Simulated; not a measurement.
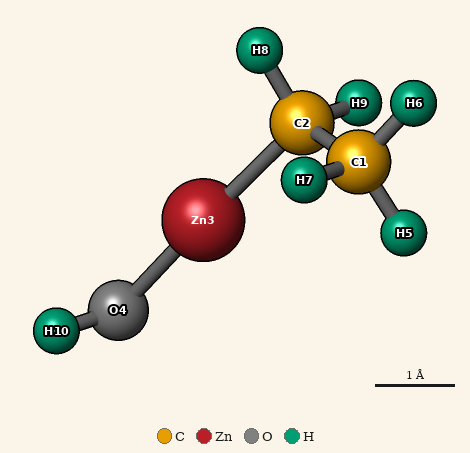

*The structure as given in the input (ball-and-stick view, seen at a tilt; atoms are numbered from 1 in the order of the input). Sticks mark near contacts.*

Bond lengths as drawn: C–C 1.53 Å, C–H 1.09 to 1.10 Å, C–Zn 1.93 Å, H–O 0.96 Å and O–Zn 1.78 Å.

**Run report: C2H6OZn, molecular dynamics (part 1 of 2)**

C2H6OZn, SMILES C[CH2][Zn][OH], computed with RKS PBE/6-31G*.

The geometry comes from this level: PBE0-D4/def2-TZVP. Figures and captions count atoms from 1; the log counts them from 0 in places.

## Input
```yaml
crystal:
  periodic: [false, false, false]
  atoms:
    - {symbol: C, position_ang: [-0.702817, 1.086928, 0.737183]}
    - {symbol: C, position_ang: [-0.240586, -0.368269, 0.708312]}
    - {symbol: Zn, position_ang: [0.631993, -0.926728, -0.924342]}
    - {symbol: O, position_ang: [1.337679, -1.517914, -2.449592]}
    - {symbol: H, position_ang: [-1.418750, 1.305238, -0.059105]}
    - {symbol: H, position_ang: [-1.192496, 1.332312, 1.685503]}
    - {symbol: H, position_ang: [0.130686, 1.783817, 0.617776]}
    - {symbol: H, position_ang: [0.449900, -0.564073, 1.534940]}
    - {symbol: H, position_ang: [-1.091053, -1.039960, 0.865414]}
    - {symbol: H, position_ang: [2.178644, -1.142550, -2.713289]}
basis:
  gaussian: {orbitals: "6-31G*"}
hamiltonian: {xc: {name: PBE}}
md: {timestep: 2 fs, n_steps: 20, ensemble: nvt_langevin, temperature: 500, initial_velocities: maxwell_boltzmann, friction: 0.01, seed: 965}
```

Machine: 4 threads of Intel Xeon @ 2.50GHz, 15 GiB of memory available, shared host.

Command:
```bash
dft run in.yaml --threads 4 --pin off --events-out ev --progress --plain --max-ram 10444MiB
```

## Log
```
Functional definition: PBE
  name "PBE"
  cite "Perdew, Burke & Ernzerhof, Phys. Rev. Lett. 77, 3865 (1996) doi:10.1103/PhysRevLett.77.3865"
  parent pbe
  parameter kappa = 0.804
  parameter beta = 0.06672455060314922
  exchange = pbe_x(kappa = kappa, mu = beta*pi^2/3)
  correlation = pbe_c(beta = beta)
1123 factors; their error is unknown
mean field evaluation 1: about -52599.1489 eV, gradient 1.0e2 eV
mean field evaluation 2: about -52488.4511 eV, gradient 2.3e2 eV
mean field evaluation 4: about -52617.1134 eV, gradient 1.5e1 eV
mean field evaluation 8: about -52617.5510 eV, gradient 2.1e-1 eV
mean field evaluation 16: about -52617.5019 eV, gradient 2.5e-3 eV
mean field -52617.50185908 eV, -1933.6575278973 hartree, gradient 3.0e-5 eV, S^2 0.000000; 0 other end points of the search recorded, 0 dependent functions left out
the calculation of the forces begins
reference -52617.50190437 eV, -1933.6575295619 hartree; 28, 28 occupied and 65, 65 virtual orbitals, 1123 factors
md step     0: t =     0.00 fs  T =   450.0 K  F+E_penalty+E_count = -52617.50185908 eV  E_kin = 0.581670 eV  (29 SCF iters)
these checks for a lower state are left out or cut short: starts, cluster_reference, orbital_swaps, neighbouring_geometries, increment
1123 factors; their error is unknown
mean field -52617.40828664 eV, -1933.6540891737 hartree, gradient 1.1e-5 eV, S^2 0.000000; 0 other end points of the search recorded, 0 dependent functions left out
[... from here on the field's lines of each further geometry are left out, up to the last ...]
md step     1: t =     2.00 fs  T =   418.1 K  F+E_penalty+E_count = -52617.40828664 eV  E_kin = 0.540478 eV  (31 SCF iters)
md step     2: t =     4.00 fs  T =   339.6 K  F+E_penalty+E_count = -52617.26837015 eV  E_kin = 0.438941 eV  (31 SCF iters)
md step     3: t =     6.00 fs  T =   336.9 K  F+E_penalty+E_count = -52617.28102050 eV  E_kin = 0.435495 eV  (31 SCF iters)
md step     4: t =     8.00 fs  T =   369.8 K  F+E_penalty+E_count = -52617.27591387 eV  E_kin = 0.477975 eV  (31 SCF iters)
md step     5: t =    10.00 fs  T =   407.0 K  F+E_penalty+E_count = -52617.28556954 eV  E_kin = 0.526107 eV  (31 SCF iters)
md step     6: t =    12.00 fs  T =   437.3 K  F+E_penalty+E_count = -52617.31255884 eV  E_kin = 0.565218 eV  (31 SCF iters)
md step     7: t =    14.00 fs  T =   346.0 K  F+E_penalty+E_count = -52617.14103162 eV  E_kin = 0.447214 eV  (31 SCF iters)
md step     8: t =    16.00 fs  T =   351.8 K  F+E_penalty+E_count = -52617.16762580 eV  E_kin = 0.454679 eV  (31 SCF iters)
md step     9: t =    18.00 fs  T =   337.3 K  F+E_penalty+E_count = -52617.13617743 eV  E_kin = 0.435965 eV  (31 SCF iters)
md step    10: t =    20.00 fs  T =   332.1 K  F+E_penalty+E_count = -52617.14519471 eV  E_kin = 0.429262 eV  (31 SCF iters)
md step    11: t =    22.00 fs  T =   394.3 K  F+E_penalty+E_count = -52617.18330648 eV  E_kin = 0.509648 eV  (31 SCF iters)
md step    12: t =    24.00 fs  T =   329.2 K  F+E_penalty+E_count = -52617.13299013 eV  E_kin = 0.425483 eV  (31 SCF iters)
md step    13: t =    26.00 fs  T =   345.9 K  F+E_penalty+E_count = -52617.11862466 eV  E_kin = 0.447163 eV  (31 SCF iters)
md step    14: t =    28.00 fs  T =   429.6 K  F+E_penalty+E_count = -52617.22007498 eV  E_kin = 0.555296 eV  (31 SCF iters)
md step    15: t =    30.00 fs  T =   323.2 K  F+E_penalty+E_count = -52617.14174728 eV  E_kin = 0.417747 eV  (31 SCF iters)
md step    16: t =    32.00 fs  T =   349.7 K  F+E_penalty+E_count = -52617.24795429 eV  E_kin = 0.452021 eV  (31 SCF iters)
md step    17: t =    34.00 fs  T =   303.4 K  F+E_penalty+E_count = -52617.14794332 eV  E_kin = 0.392211 eV  (31 SCF iters)
md step    18: t =    36.00 fs  T =   249.3 K  F+E_penalty+E_count = -52617.04496260 eV  E_kin = 0.322280 eV  (30 SCF iters)
md step    19: t =    38.00 fs  T =   257.3 K  F+E_penalty+E_count = -52617.07976991 eV  E_kin = 0.332587 eV  (31 SCF iters)
the calculation of the forces begins
reference -52617.05152379 eV, -1933.6409783808 hartree; 28, 28 occupied and 65, 65 virtual orbitals, 1123 factors
1123 factors; their error is unknown
mean field evaluation 192: about -52617.1025 eV, gradient 1.3e-1 eV
mean field -52617.05147685 eV, -1933.6409766557 hartree, gradient 2.8e-5 eV, S^2 0.000000; 1 other end points of the search recorded, 0 dependent functions left out
the calculation of the forces begins
reference -52617.05152379 eV, -1933.6409783808 hartree; 28, 28 occupied and 65, 65 virtual orbitals, 1123 factors
md step    20: t =    40.00 fs  T =   207.3 K  F+E_penalty+E_count = -52617.05147685 eV  E_kin = 0.267914 eV  (29 SCF iters)
```

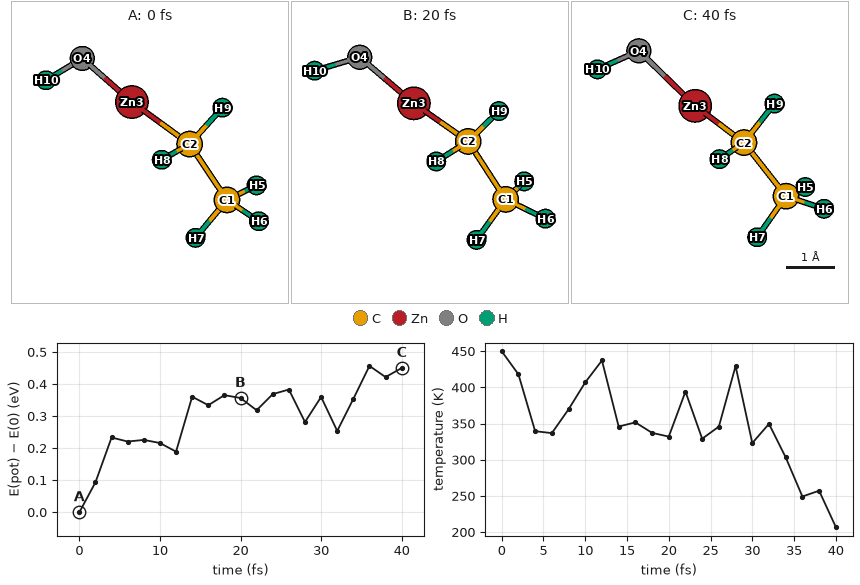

*Frames of the molecular dynamics (ball-and-stick, seen at a tilt) above the curves, on which the letters mark them.*

The trajectory kept here has 21 frames over 40 fs. The temperature starts at 450 K, ranges from 207 to 450 K and averages 320 K over the second half. The potential energy ends 0.450 eV above its first value. After an unweighted best fit of the last frame on the first, the root-mean-square displacement is 0.26 Å, and H10 has moved furthest (0.42 Å).

```
Total energy: -52617.05152379 eV, -1933.6409783808 hartree
Atom 0 at    -0.608601     0.993219     0.827103 Å, force    -0.076095    -1.156953     2.042716 eV/Å
Atom 1 at     0.101174    -0.363582     0.735203 Å, force    -2.201353     0.522905    -0.919947 eV/Å
Atom 2 at     0.536601    -0.779256    -1.002479 Å, force     1.272351    -1.335588    -1.378001 eV/Å
Atom 3 at     1.171419    -1.754708    -2.411309 Å, force    -0.996910     0.666425     0.689883 eV/Å
Atom 4 at    -1.285258     1.200555     0.017832 Å, force    -0.579504     0.387227    -0.468832 eV/Å
Atom 5 at    -1.100792     1.100411     1.830325 Å, force    -0.362578    -0.113302    -0.588229 eV/Å
Atom 6 at     0.172969     1.694714     0.921604 Å, force     1.059600     1.714099    -0.538212 eV/Å
Atom 7 at     0.884043    -0.395779     1.435100 Å, force     1.582965    -0.191994     1.072206 eV/Å
Atom 8 at    -0.604473    -1.148808     1.010037 Å, force    -0.298913    -0.523710     0.279684 eV/Å
Atom 9 at     2.121394    -1.571500    -2.426314 Å, force     0.600437     0.030891    -0.191269 eV/Å
Dipole moment:     0.090330     0.315510     0.293148 e Å
```

## Trajectory as extended XYZ (Å, eV, eV/Å), 21 frames, from step=0 to step=20
```
10
Properties=species:S:1:pos:R:3:forces:R:3 step=0 time_fs=0.0 energy=-52617.50186 temperature=450.0
C    -0.7028    1.0869    0.7372    0.0740  -0.1706  -0.0662
C    -0.2406   -0.3683    0.7083    0.3648  -0.2134  -0.7781
Zn    0.6320   -0.9267   -0.9243    0.0526   0.1244   0.0197
O     1.3377   -1.5179   -2.4496   -1.0518  -0.2987   0.5794
H    -1.4187    1.3052   -0.0591   -0.2479   0.0809  -0.2671
H    -1.1925    1.3323    1.6855   -0.1650   0.0861   0.3228
H     0.1307    1.7838    0.6178    0.2808   0.2445  -0.0348
H     0.4499   -0.5641    1.5349    0.2109  -0.0576   0.2909
H    -1.0911   -1.0400    0.8654   -0.2995  -0.2040   0.0918
H     2.1786   -1.1425   -2.7133    0.7810   0.4085  -0.1584
10
Properties=species:S:1:pos:R:3:forces:R:3 step=1 time_fs=2.0 energy=-52617.40829 temperature=418.1
C    -0.6958    1.0706    0.7420   -0.5231   1.2430  -0.7338
C    -0.2271   -0.3629    0.7353    0.4966  -1.1124  -0.5808
Zn    0.6280   -0.9231   -0.9319   -0.0552   0.2386   0.4497
O     1.3297   -1.5276   -2.4406    0.9240   0.3713  -0.2989
H    -1.4094    1.3912   -0.0782    0.3248  -0.7464   0.4578
H    -1.2146    1.3320    1.6825    0.1580   0.1117   0.0980
H     0.1419    1.7730    0.5770    0.0942   0.0226   0.3951
H     0.5273   -0.5351    1.5583   -0.6254   0.0644  -0.4349
H    -1.0904   -1.0524    0.9034    0.3747   0.1536   0.1239
H     2.2272   -1.1785   -2.7293   -1.1687  -0.3464   0.5240
10
Properties=species:S:1:pos:R:3:forces:R:3 step=2 time_fs=4.0 energy=-52617.26837 temperature=339.6
C    -0.6919    1.0588    0.7456   -0.4059   2.3125  -0.8669
C    -0.2114   -0.3604    0.7612    0.5282  -1.5446  -0.6813
Zn    0.6240   -0.9189   -0.9399   -0.1782   0.3083   0.8718
O     1.3224   -1.5344   -2.4322    0.8282   0.1677  -0.4698
H    -1.3949    1.4418   -0.0819    0.4566  -1.2174   0.6382
H    -1.2313    1.3334    1.6821    0.4104   0.1008  -0.0937
H     0.1633    1.7696    0.5538   -0.3425  -0.3363   0.7104
H     0.5823   -0.5062    1.5721   -0.9507   0.0870  -0.6819
H    -1.0713   -1.0654    0.9558    0.6657   0.3296   0.0835
H     2.2306   -1.2352   -2.7239   -1.0118  -0.2076   0.4897
10
Properties=species:S:1:pos:R:3:forces:R:3 step=3 time_fs=6.0 energy=-52617.28102 temperature=336.9
C    -0.6901    1.0560    0.7470   -0.1132   1.9822  -0.4136
C    -0.1933   -0.3630    0.7846   -0.0367  -1.2360  -1.4574
Zn    0.6202   -0.9143   -0.9477   -0.3192   0.3308   1.2597
O     1.3160   -1.5376   -2.4249   -1.0239  -0.4582  -0.0469
H    -1.3657    1.4435   -0.0703    0.0835  -1.1370   0.1974
H    -1.2377    1.3383    1.6768    0.4405   0.0924  -0.0658
H     0.1724    1.7491    0.5635   -0.2216  -0.1443   0.7062
H     0.5950   -0.4734    1.5562   -0.2383  -0.0270  -0.0254
H    -1.0293   -1.0724    1.0226    0.4968   0.2274  -0.0107
H     2.1991   -1.3009   -2.6991    0.9321   0.3698  -0.1433
10
Properties=species:S:1:pos:R:3:forces:R:3 step=4 time_fs=8.0 energy=-52617.27591 temperature=369.8
C    -0.6869    1.0603    0.7466    0.1139   0.3369   0.5247
C    -0.1750   -0.3703    0.8025   -0.9686  -0.5175  -2.5804
Zn    0.6153   -0.9095   -0.9550   -0.4390   0.3468   1.6462
O     1.3068   -1.5437   -2.4164   -0.4420  -0.3880  -0.4676
H    -1.3362    1.4051   -0.0512   -0.6420  -0.6043  -0.7226
H    -1.2214    1.3391    1.6696    0.1515   0.1489   0.2371
H     0.1642    1.7154    0.6049    0.6248   0.6372   0.3632
H     0.5919   -0.4468    1.5310    1.0838  -0.1259   1.0751
H    -0.9771   -1.0734    1.0941    0.0711  -0.0565  -0.0948
H     2.2149   -1.3517   -2.6779    0.4465   0.2226   0.0192
10
Properties=species:S:1:pos:R:3:forces:R:3 step=5 time_fs=10.0 energy=-52617.28557 temperature=407.0
C    -0.6807    1.0656    0.7497    0.2220  -0.8325   0.8540
C    -0.1588   -0.3813    0.8115   -0.1787  -0.0335  -1.7786
Zn    0.6091   -0.9041   -0.9613   -0.5066   0.3366   1.9593
O     1.2959   -1.5525   -2.4086    1.2649  -0.1751  -1.1371
H    -1.3300    1.3428   -0.0554   -0.8025  -0.1666  -0.9435
H    -1.1941    1.3404    1.6738   -0.2001   0.1675   0.4233
H     0.1691    1.7040    0.6545    0.9787   0.9945  -0.0230
H     0.6357   -0.4244    1.5485    0.5575  -0.0767   0.3835
H    -0.9259   -1.0837    1.1682   -0.1530  -0.1522  -0.2002
H     2.2531   -1.3892   -2.6566   -1.1821  -0.0620   0.4622
10
Properties=species:S:1:pos:R:3:forces:R:3 step=6 time_fs=12.0 energy=-52617.31256 temperature=437.3
C    -0.6729    1.0686    0.7575    0.4505  -0.4295   0.1583
C    -0.1443   -0.3931    0.8136    1.0536   0.2398  -0.1509
Zn    0.6023   -0.8980   -0.9665   -0.5294   0.2507   2.0588
O     1.2881   -1.5624   -2.4041    0.5391  -0.3033  -0.9616
H    -1.3459    1.2682   -0.0974    0.0535   0.0393   0.1610
H    -1.1764    1.3581    1.6910   -0.2976  -0.0032   0.1108
H     0.2087    1.7303    0.7015   -0.1295   0.2168  -0.3182
H     0.7127   -0.3991    1.5788   -0.7509  -0.1477  -0.8733
H    -0.8861   -1.1012    1.2383    0.0231   0.0673  -0.4079
H     2.2361   -1.4258   -2.6256   -0.4124   0.0699   0.2230
```

Cost: the run behind this (10 atoms in its input) took 24 s (wall time) on 4 threads of Intel Xeon Platinum 8175M. The machine was shared, and the program was a development build.
